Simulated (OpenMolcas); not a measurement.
## Multiconfigurational calculation, with input and output: Co³⁺

System: Co³⁺, among 5 point charges of −2 e at 2.29 Å, square pyramid (C4v), axial distortion 1.17, whose field is part of the energies.
Method: state-averaged SS-CASPT2, IPEA shift 0.25, imaginary shift 0.1 hartree, closed shells 3s 3p correlated, active space 6 electrons in the shell 3d, basis ANO-RCC-VTZP, DKH2 scalar Hamiltonian, spin-orbit coupling by RASSI with atomic mean-field integrals (OpenMolcas).

### Key numbers

- outcome: converged
- energy of the lowest spin-free term: −1397.00451 hartree
- energy of the lowest spin-orbit level: −1397.00635 hartree
- CASPT2 correlation energy: −0.4079 hartree
- largest spread among components of a term: 1.4 cm⁻¹
- lowest reference weight: 0.941
- hardware: 1 thread of AMD EPYC (Zen 3), 192 GiB of memory available, shared host
- wall time: 53 s
- peak memory: 0.37 GiB

### Remarks

Limits: point charges lack covalency, field too small at true ligand charges; small active space favours high spin, ground spin may be wrong.

### Input
```
&GATEWAY
Coord
1

Co 0.0 0.0 0.0
Basis=ANO-RCC-VTZP
Group=NoSym
NoMove
AngMom=0.0 0.0 0.0
AMFI
XField
5 Angstrom 0
2.290000 0.000000 0.000000 -2.000000
0.000000 2.290000 0.000000 -2.000000
-2.290000 0.000000 0.000000 -2.000000
0.000000 -2.290000 0.000000 -2.000000
0.000000 0.000000 2.679300 -2.000000
&SEWARD
&RASSCF
FileOrb=start.orb
Symmetry=1
Spin=5
nActEl=6 0 0
Inactive=9
Ras2=5
CIRoot=5 5 1
SDav=5
CIMx=300
Iter=120 100
PrWF=0.3
OrbListing=Nothing
MaxOrb=0
LevShft=1.5
>>> COPY $Project.JobIph JOB001
&RASSCF
FileOrb=start.orb
Symmetry=1
Spin=3
nActEl=6 0 0
Inactive=9
Ras2=5
CIRoot=45 45 1
SDav=45
CIMx=300
Iter=120 100
PrWF=0.3
OrbListing=Nothing
MaxOrb=0
>>> COPY $Project.JobIph JOB002
&RASSCF
FileOrb=start.orb
Symmetry=1
Spin=1
nActEl=6 0 0
Inactive=9
Ras2=5
CIRoot=50 50 1
SDav=50
CIMx=300
Iter=120 100
PrWF=0.3
OrbListing=Nothing
MaxOrb=0
>>> COPY $Project.JobIph JOB003
&RASSI
NrOfJobIphs=3 5 45 50
1 2 3 4 5
1 2 3 4 5 6 7 8 9 10 11 12 13 14 15 16 17 18 19 20 21 22 23 24 25 26 27
28 29 30 31 32 33 34 35 36 37 38 39 40 41 42 43 44 45
1 2 3 4 5 6 7 8 9 10 11 12 13 14 15 16 17 18 19 20 21 22 23 24 25 26 27
28 29 30 31 32 33 34 35 36 37 38 39 40 41 42 43 44 45 46 47 48 49 50
IphNames
JOB001
JOB002
JOB003
EJob
SpinOrbit
DIPRint=1.0
SOCoupling=1000.0
Subsets=2
Property=9
'ANGMOM' 1 'ANGMOM' 2 'ANGMOM' 3 'MLTPL  1' 1 'MLTPL  1' 2 'MLTPL  1' 3
'AMFI' 1 'AMFI' 2 'AMFI' 3
SOProperty=3
'ANGMOM' 1 'ANGMOM' 2 'ANGMOM' 3
>>> COPY JOB001 $Project.JobIph
&CASPT2
Multistate=5 1 2 3 4 5
NoMult
Frozen=5
IPEA=0.25
Imaginary=0.1
MaxIter=60
WThr=0.0 0.3 0.05
PrWF=0.5
NoMix
>>> COPY JOB002 $Project.JobIph
&CASPT2
Multistate=45 1 2 3 4 5 6 7 8 9 10 11 12 13 14 15 16 17 18 19 20 21 22
23 24 25 26 27 28 29 30 31 32 33 34 35 36 37 38 39 40 41 42 43 44 45
NoMult
Frozen=5
IPEA=0.25
Imaginary=0.1
MaxIter=60
WThr=0.0 0.3 0.05
PrWF=0.5
NoMix
>>> COPY JOB003 $Project.JobIph
&CASPT2
Multistate=50 1 2 3 4 5 6 7 8 9 10 11 12 13 14 15 16 17 18 19 20 21 22
23 24 25 26 27 28 29 30 31 32 33 34 35 36 37 38 39 40 41 42 43 44 45 46
47 48 49 50
NoMult
Frozen=5
IPEA=0.25
Imaginary=0.1
MaxIter=60
WThr=0.0 0.3 0.05
PrWF=0.5
NoMix
```

The file start.orb holds starting orbitals from an earlier step. A driver script formed the levels outside the program, from RASSI's spin-orbit matrix and the CASPT2 energies (for multi-state variants, the effective Hamiltonian), averaged over the components of each term or state. The log and the time are those of the CASPT2 step.

Run as:
```bash
OMP_NUM_THREADS=1 MOLCAS_MEM=1689 MOLCAS_PROJECT=a pymolcas a.inp > a.log  # once for each step of the input, in one work folder
```

### Output (extracts)
```
--- CASPT2 ---
Orbital specifications:
      -----------------------

      Symmetry species                           1
                                                 a
      Frozen orbitals                            5
      Inactive orbitals                          4
      Active orbitals                            5
      Secondary orbitals                        45
      Deleted orbitals                           0
      Number of basis functions                 59
Type of calculation                        SS-CASPT2
      Fock operator                              state-specific
      IPEA shift                                 0.25
      Real shift                                 0.00
      Imaginary shift                            0.10
      The input orbitals will be transformed to quasi-canonical
Reference energy:       -1396.5966093113
      E2 (Non-variational):      -0.4078162204
      Shift correction:          -0.0000831004
      E2 (Variational):          -0.4078993209
      Total energy:           -1397.0045086322
      Residual norm:              0.0000003800
      Reference weight:           0.95303
      Contributions to the CASPT2 correlation energy
      Active & Virtual Only:         -0.1189701378
      One Inactive Excited:          -0.1984713663
      Two Inactive Excited:          -0.0903747163
Reference energy:       -1396.5930494751
      E2 (Non-variational):      -0.4078839477
      Shift correction:          -0.0000846480
      E2 (Variational):          -0.4079685956
      Total energy:           -1397.0010180708
      Residual norm:              0.0000002797
      Reference weight:           0.95297
      Contributions to the CASPT2 correlation energy
      Active & Virtual Only:         -0.1187704938
      One Inactive Excited:          -0.1985980232
      Two Inactive Excited:          -0.0905154306
::    CASPT2 Root  1     Total energy:  -1397.00450863
::    CASPT2 Root  2     Total energy:  -1397.00101807
::    CASPT2 Root  3     Total energy:  -1397.00102434
::    CASPT2 Root  4     Total energy:  -1396.98267568
::    CASPT2 Root  5     Total energy:  -1396.97287514
--- CASPT2 ---
Orbital specifications:
      -----------------------

      Symmetry species                           1
                                                 a
      Frozen orbitals                            5
      Inactive orbitals                          4
      Active orbitals                            5
      Secondary orbitals                        45
      Deleted orbitals                           0
      Number of basis functions                 59
Type of calculation                        SS-CASPT2
      Fock operator                              state-specific
      IPEA shift                                 0.25
      Real shift                                 0.00
      Imaginary shift                            0.10
      The input orbitals will be transformed to quasi-canonical
Reference energy:       -1396.4771892588
      E2 (Non-variational):      -0.4158295511
      Shift correction:          -0.0000868672
      E2 (Variational):          -0.4159164183
      Total energy:           -1396.8931056771
      Residual norm:              0.0000001755
      Reference weight:           0.95196
      Contributions to the CASPT2 correlation energy
      Active & Virtual Only:         -0.1208311657
      One Inactive Excited:          -0.2090642076
      Two Inactive Excited:          -0.0859341778
Reference energy:       -1396.4771892588
      E2 (Non-variational):      -0.4158295522
      Shift correction:          -0.0000868672
      E2 (Variational):          -0.4159164194
      Total energy:           -1396.8931056782
      Residual norm:              0.0000001755
      Reference weight:           0.95196
      Contributions to the CASPT2 correlation energy
      Active & Virtual Only:         -0.1208311668
      One Inactive Excited:          -0.2090642076
      Two Inactive Excited:          -0.0859341777
::    CASPT2 Root  1     Total energy:  -1396.89310568
::    CASPT2 Root  2     Total energy:  -1396.89310568
::    CASPT2 Root  3     Total energy:  -1396.89059393
::    CASPT2 Root  4     Total energy:  -1396.88961821
::    CASPT2 Root  5     Total energy:  -1396.89060705
::    CASPT2 Root  6     Total energy:  -1396.89060705
::    CASPT2 Root  7     Total energy:  -1396.89036758
::    CASPT2 Root  8     Total energy:  -1396.88732370
::    CASPT2 Root  9     Total energy:  -1396.88495997
::    CASPT2 Root 10     Total energy:  -1396.88578692
::    CASPT2 Root 11     Total energy:  -1396.88578692
::    CASPT2 Root 12     Total energy:  -1396.88765713
::    CASPT2 Root 13     Total energy:  -1396.88765713
::    CASPT2 Root 14     Total energy:  -1396.88291777
::    CASPT2 Root 15     Total energy:  -1396.88450195
::    CASPT2 Root 16     Total energy:  -1396.87934648
::    CASPT2 Root 17     Total energy:  -1396.87726972
::    CASPT2 Root 18     Total energy:  -1396.87726972
::    CASPT2 Root 19     Total energy:  -1396.87533098
::    CASPT2 Root 20     Total energy:  -1396.87533098
::    CASPT2 Root 21     Total energy:  -1396.87412446
::    CASPT2 Root 22     Total energy:  -1396.86419385
::    CASPT2 Root 23     Total energy:  -1396.86166715
::    CASPT2 Root 24     Total energy:  -1396.86166715
::    CASPT2 Root 25     Total energy:  -1396.86120951
::    CASPT2 Root 26     Total energy:  -1396.85481468
::    CASPT2 Root 27     Total energy:  -1396.85481468
::    CASPT2 Root 28     Total energy:  -1396.85422449
::    CASPT2 Root 29     Total energy:  -1396.85432754
::    CASPT2 Root 30     Total energy:  -1396.85339672
--- CASPT2 ---
Orbital specifications:
      -----------------------

      Symmetry species                           1
                                                 a
      Frozen orbitals                            5
      Inactive orbitals                          4
      Active orbitals                            5
      Secondary orbitals                        45
      Deleted orbitals                           0
      Number of basis functions                 59
Type of calculation                        SS-CASPT2
      Fock operator                              state-specific
      IPEA shift                                 0.25
      Real shift                                 0.00
      Imaginary shift                            0.10
      The input orbitals will be transformed to quasi-canonical
Reference energy:       -1396.4231732484
      E2 (Non-variational):      -0.4191384351
      Shift correction:          -0.0000854869
      E2 (Variational):          -0.4192239221
      Total energy:           -1396.8423971705
      Residual norm:              0.0000009256
      Reference weight:           0.95149
      Contributions to the CASPT2 correlation energy
      Active & Virtual Only:         -0.1218675084
      One Inactive Excited:          -0.2147779452
      Two Inactive Excited:          -0.0824929816
Reference energy:       -1396.4230555819
      E2 (Non-variational):      -0.4193403021
      Shift correction:          -0.0000856237
      E2 (Variational):          -0.4194259258
      Total energy:           -1396.8424815078
      Residual norm:              0.0000009490
      Reference weight:           0.95143
      Contributions to the CASPT2 correlation energy
      Active & Virtual Only:         -0.1218572313
      One Inactive Excited:          -0.2152748705
      Two Inactive Excited:          -0.0822082003
::    CASPT2 Root  1     Total energy:  -1396.84239717
::    CASPT2 Root  2     Total energy:  -1396.84248151
::    CASPT2 Root  3     Total energy:  -1396.83950466
::    CASPT2 Root  4     Total energy:  -1396.83950466
::    CASPT2 Root  5     Total energy:  -1396.83187363
::    CASPT2 Root  6     Total energy:  -1396.83148375
::    CASPT2 Root  7     Total energy:  -1396.83307261
::    CASPT2 Root  8     Total energy:  -1396.83307261
::    CASPT2 Root  9     Total energy:  -1396.83470506
::    CASPT2 Root 10     Total energy:  -1396.83092228
::    CASPT2 Root 11     Total energy:  -1396.83354585
::    CASPT2 Root 12     Total energy:  -1396.83251086
::    CASPT2 Root 13     Total energy:  -1396.83251086
::    CASPT2 Root 14     Total energy:  -1396.81730269
::    CASPT2 Root 15     Total energy:  -1396.81842386
::    CASPT2 Root 16     Total energy:  -1396.81842386
::    CASPT2 Root 17     Total energy:  -1396.82237920
::    CASPT2 Root 18     Total energy:  -1396.81879810
::    CASPT2 Root 19     Total energy:  -1396.81925106
::    CASPT2 Root 20     Total energy:  -1396.81925106
::    CASPT2 Root 21     Total energy:  -1396.82286854
::    CASPT2 Root 22     Total energy:  -1396.82242125
::    CASPT2 Root 23     Total energy:  -1396.81071492
::    CASPT2 Root 24     Total energy:  -1396.81355863
::    CASPT2 Root 25     Total energy:  -1396.80365201
::    CASPT2 Root 26     Total energy:  -1396.79735771
::    CASPT2 Root 27     Total energy:  -1396.79735771
::    CASPT2 Root 28     Total energy:  -1396.78138609
::    CASPT2 Root 29     Total energy:  -1396.77904157
::    CASPT2 Root 30     Total energy:  -1396.77904157
```

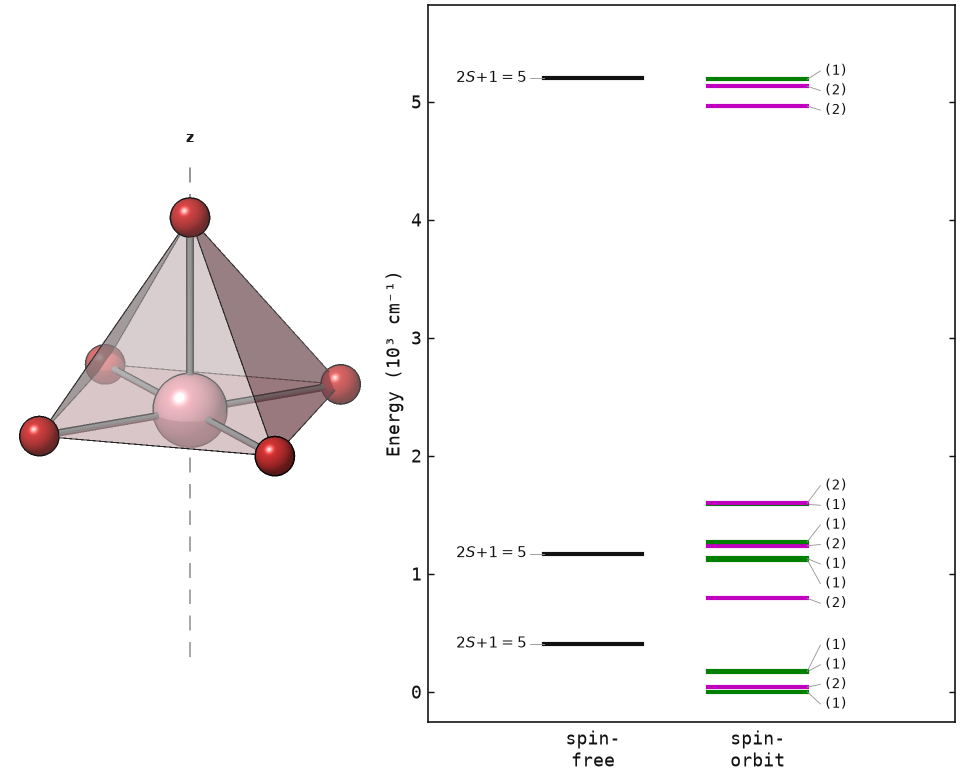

*Co³⁺ (3d⁶) among 5 point charges of −2 e at 2.29 Å, arranged as: square pyramid (C4v), axial distortion 1.17, with its levels. Labels give the representation in O, Td, D4 or D3 as the site allows (double group for half-integer spin) where it could be assigned and, in brackets, the degeneracy; spin-free states, where drawn, share the zero of the spin-orbit levels.*

The ground level is non-degenerate, 100 % from states of spin multiplicity 5. The next level lies at 39 cm⁻¹.
